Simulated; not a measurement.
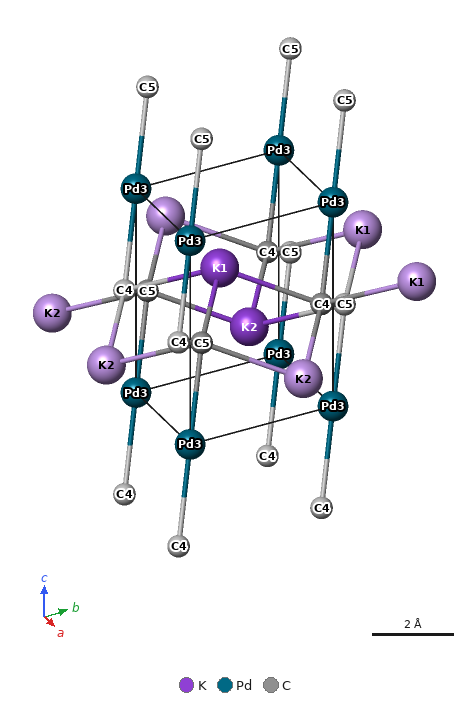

Fig. 1: The input geometry of run A (ball-and-stick view of the cell of the calculation, seen slightly off an axis; neighbours outside the cell are drawn fainter; atoms are numbered from 1 in the order of the input).

**Two runs on K2PdC2**

System: K2PdC2 (P-1, 5 atoms in the cell).
Method of run A: DFT PBE+D3(BJ), scalar-relativistic, plane waves, PAW, no spin polarisation.

The structure derives from a Materials Project entry. Text and figures count atoms from 1; the logs count them from 0 in places.

## Input file, run A
```yaml
crystal:
  lattice:
    - [5.073109671, 0.0, 0.0]
    - [-2.5365548355, 4.3934418512, 0.0]
    - [0.0, 0.0, 5.2679198461]
  atoms:
    - { symbol: K, position: [0.6666666667, 0.3333333333, 0.7178607861] }
    - { symbol: K, position: [0.3333333333, 0.6666666667, 0.2821392139] }
    - { symbol: Pd, position: [0.0, 0.0, 0.0] }
    - { symbol: C, position: [0.0404106172, -0.0957675359, 0.5292402942] }
    - { symbol: C, position: [-0.0404106172, 0.0957675359, 0.4707597058] }
basis:
  ecutwfc: 420
kpoints:
  mp_grid: { grid: [6, 6, 4] }
hamiltonian:
  xc: pbe
  dispersion: d3bj
scf:
  occupations: { method: gaussian, width: 0.1 }
output:
  forces: true
  stress: true
  eigenvalues: true
```

Command:
```bash
dft run input.yaml --threads 2 --pin off --max-ram 5120MiB --backend cpu --events-out ev --progress --plain --runs-dir out
```

Hardware: 2 threads of INTEL XEON PLATINUM @ 2.30GHz (Emerald Rapids), 24 GiB of memory available, shared host.

## Output, shortened to warnings, some set-up lines, iterations and results (run A)
```
Basis set: ecut = 420 eV, 2291 PW (Γ), exchange–correlation on 72×72×72 points (8 copies of the dense FFT grid, shifted against one another)
Symmetry: 2 space group operations
k-points: 76 of 144
Initial density: superposition of atomic densities (neutral atoms: chi_scale 0, normalization atom), corrected by the library's trained network
[...]
SCF iter   1: F=—  HF=-10548.766989 eV  |F-HF|=—  |Δ(HF+E_count)|=         —  Δρ=9.38e-3  dr2=1.13e-1  ethr=1.77e-3  ⟨swp⟩=5.7  Hψ=8849  notcnv=0
SCF iter   2: F=—  HF=-10548.753052 eV  |F-HF|=—  |Δ(HF+E_count)|=   1.39e-2  Δρ=4.91e-3  dr2=2.17e-2  ethr=2.57e-4  ⟨swp⟩=2.0  Hψ=3292  notcnv=0  defer=57
SCF iter   3: F=—  HF=-10548.750008 eV  |F-HF|=—  |Δ(HF+E_count)|=   3.04e-3  Δρ=2.11e-3  dr2=2.92e-3  ethr=4.92e-5  ⟨swp⟩=2.0  Hψ=2372  notcnv=0
SCF iter   4: F=—  HF=-10548.750088 eV  |F-HF|=—  |Δ(HF+E_count)|=   8.05e-5  Δρ=3.86e-4  dr2=1.70e-4  ethr=6.63e-6  ⟨swp⟩=2.1  Hψ=2626  notcnv=0
SCF iter   5: F=—  HF=-10548.750131 eV  |F-HF|=—  |Δ(HF+E_count)|=   4.24e-5  Δρ=9.76e-5  dr2=1.80e-5  ethr=3.86e-7  ⟨swp⟩=2.7  Hψ=3455  notcnv=0
SCF iter   6: F=—  HF=-10548.750148 eV  |F-HF|=—  |Δ(HF+E_count)|=   1.76e-5  Δρ=2.15e-5  dr2=1.07e-6  ethr=4.09e-8  ⟨swp⟩=2.0  Hψ=3058  notcnv=0
SCF iter   7: F=-10548.750150 eV  HF=-10548.750150 eV  |F-HF|=5.84e-8  |Δ(HF+E_count)|=   1.27e-6  Δρ=5.89e-6  dr2=5.18e-8  ethr=2.27e-10  ⟨swp⟩=3.8  Hψ=9312  notcnv=0
SCF 1 converged in 7 iterations: F = -10548.750150 eV  dr2 = 5.18e-8
SCF converged after 7 iterations
Free energy (F): -10548.750150 eV
Harris-Foulkes:  -10548.750150 eV  (|F-HF|=5.84e-8)
Internal energy: -10548.750150 eV  (E = F + TS)
E sigma→0 (E₀):  -10548.750150 eV
Fermi energy:    5.504489 eV
--- Per-component energies (eV) ---
  E_band       = -565.002643
  E_kinetic    = 1198.517578
  E_local      = -4693.495380  (includes V_loc(G=0)·N_el)
  E_nonlocal   = 302.201234
  E_hartree    = 1843.826387
  E_xc         = -532.278030
  E_vxc        = -656.215195  (∫ρ·V_xc dr)
  E_paw        = -5514.260446  (= ΣΔE_a)
  E_vpaw       = -403.664517  (= ΣTr[D̂ρ^β])
  E_aug_tail   = 0.000207  (compensation charges beyond the density's cutoff)
  E_ewald      = -3152.267058
  E_disp       = -0.994643  (pairwise vdW)
  E_smearing   = -0.000000  (= −TS)
  E_closure    = -0.000000  (closes the sum)
  Σ components = -10548.750150   (vs F -10548.750150, Δ=0.00e0)
--- Forces (eV/Å), atoms counted from 1 ---
  atom   1  K     -0.39231622    -0.08754458     0.31703109
  atom   2  K      0.39231622     0.08754458    -0.31703109
  atom   3  Pd     0.00000000     0.00000000     0.00000000
  atom   4  C     -0.13637847     0.25889439     0.90597612
  atom   5  C      0.13637847    -0.25889439    -0.90597612
  max |Σ_I F_I| component: 0.00e0 eV/Å
--- Stress (GPa, compression-positive) ---
        2.913547      -1.527398      -0.444424
       -1.527397       3.524546      -0.953108
       -0.444422      -0.953109      -8.070272
  P = ⅓ Tr σ = -0.5441 GPa (-5.441 kbar)
```

The input of run B differs as follows (lines with − go, lines with + come):
```diff
-    - { symbol: C, position: [0.0404106172, -0.0957675359, 0.5292402942] }
-    - { symbol: C, position: [-0.0404106172, 0.0957675359, 0.4707597058] }
+    - { symbol: C, position: [-0.1114129026, 0.0175522782, 0.5292085053] }
+    - { symbol: C, position: [0.1114129026, -0.0175522782, 0.4707914947] }
```

Predict how the results change.

With the same functional and potentials, run B lies 16.5 meV per atom higher. The pressure goes from −0.54 to −0.14 GPa. The largest force goes from 0.952 to 0.852 eV/Å. The number of SCF iterations is the same.

## Output, shortened to warnings, some set-up lines, iterations and results (run B)
```
Basis set: ecut = 420 eV, 2291 PW (Γ), exchange–correlation on 72×72×72 points (8 copies of the dense FFT grid, shifted against one another)
Symmetry: 2 space group operations
k-points: 76 of 144
Initial density: superposition of atomic densities (neutral atoms: chi_scale 0, normalization atom), corrected by the library's trained network
[...]
SCF iter   1: F=—  HF=-10548.683972 eV  |F-HF|=—  |Δ(HF+E_count)|=         —  Δρ=9.17e-3  dr2=1.10e-1  ethr=1.77e-3  ⟨swp⟩=5.7  Hψ=8835  notcnv=0
SCF iter   2: F=—  HF=-10548.670543 eV  |F-HF|=—  |Δ(HF+E_count)|=   1.34e-2  Δρ=4.86e-3  dr2=2.16e-2  ethr=2.49e-4  ⟨swp⟩=2.0  Hψ=3281  notcnv=0  defer=54
SCF iter   3: F=—  HF=-10548.667591 eV  |F-HF|=—  |Δ(HF+E_count)|=   2.95e-3  Δρ=2.09e-3  dr2=3.22e-3  ethr=4.91e-5  ⟨swp⟩=2.0  Hψ=2380  notcnv=0
SCF iter   4: F=—  HF=-10548.667640 eV  |F-HF|=—  |Δ(HF+E_count)|=   4.86e-5  Δρ=4.27e-4  dr2=2.00e-4  ethr=7.32e-6  ⟨swp⟩=2.0  Hψ=2543  notcnv=0
SCF iter   5: F=—  HF=-10548.667686 eV  |F-HF|=—  |Δ(HF+E_count)|=   4.60e-5  Δρ=9.79e-5  dr2=1.69e-5  ethr=4.56e-7  ⟨swp⟩=2.6  Hψ=3334  notcnv=0
SCF iter   6: F=—  HF=-10548.667698 eV  |F-HF|=—  |Δ(HF+E_count)|=   1.24e-5  Δρ=2.07e-5  dr2=9.08e-7  ethr=3.85e-8  ⟨swp⟩=2.1  Hψ=3089  notcnv=0
SCF iter   7: F=-10548.667699 eV  HF=-10548.667699 eV  |F-HF|=7.24e-8  |Δ(HF+E_count)|=   9.36e-7  Δρ=5.85e-6  dr2=5.33e-8  ethr=2.27e-10  ⟨swp⟩=6.9  Hψ=9452  notcnv=0
SCF 1 converged in 7 iterations: F = -10548.667699 eV  dr2 = 5.33e-8
SCF converged after 7 iterations
Free energy (F): -10548.667699 eV
Harris-Foulkes:  -10548.667699 eV  (|F-HF|=7.24e-8)
Internal energy: -10548.667699 eV  (E = F + TS)
E sigma→0 (E₀):  -10548.667699 eV
Fermi energy:    5.501282 eV
--- Per-component energies (eV) ---
  E_band       = -564.585949
  E_kinetic    = 1198.958689
  E_local      = -4696.207732  (includes V_loc(G=0)·N_el)
  E_nonlocal   = 302.295007
  E_hartree    = 1845.211858
  E_xc         = -532.385262
  E_vxc        = -656.357903  (∫ρ·V_xc dr)
  E_paw        = -5514.290971  (= ΣΔE_a)
  E_vpaw       = -403.699915  (= ΣTr[D̂ρ^β])
  E_aug_tail   = 0.000206  (compensation charges beyond the density's cutoff)
  E_ewald      = -3151.254819
  E_disp       = -0.994676  (pairwise vdW)
  E_smearing   = -0.000000  (= −TS)
  E_closure    = 0.000000  (closes the sum)
  Σ components = -10548.667699   (vs F -10548.667699, Δ=0.00e0)
--- Forces (eV/Å), atoms counted from 1 ---
  atom   1  K     -0.49928503     0.58426449     0.36793198
  atom   2  K      0.49928503    -0.58426449    -0.36793198
  atom   3  Pd     0.00000000     0.00000000     0.00000000
  atom   4  C      0.44966913    -0.24748407     0.65144855
  atom   5  C     -0.44966913     0.24748407    -0.65144855
  max |Σ_I F_I| component: 0.00e0 eV/Å
--- Stress (GPa, compression-positive) ---
        5.979402      -1.880882      -2.554938
       -1.880882       1.692624       1.879206
       -2.554940       1.879206      -8.097229
  P = ⅓ Tr σ = -0.1417 GPa (-1.417 kbar)
```

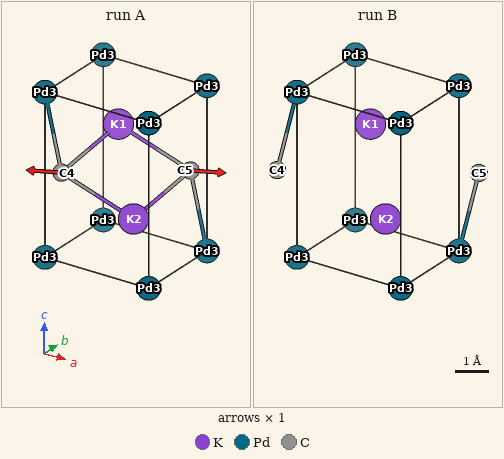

Fig. 2: The two input geometries at one scale (ball-and-stick view of the cell of the calculation, set on other vectors, seen slightly off an axis). The red arrows on the first give the shifts of the atoms relative to the cell, at true length. The largest moves, 1.17 Å, are those of C4 and C5. K and Pd stay in place. The lattice vectors keep their values. Among the contacts that change: K1–C4 3.667 → 2.574 Å, K1–C5 2.673 → 3.738 Å.

## The two runs side by side

```csv
quantity,run A,run B
outcome,converged,converged
free energy per atom (eV),−2109.7500,−2109.7335
gap on the mesh (eV),1.54,1.54
pressure (GPa),−0.54,−0.14
largest force (eV/Å),0.952,0.852
SCF iterations,7,7
irreducible k-points,76,76
plane waves at Γ,2291,2291
wall time (shared host),3.2 s,3 s
```
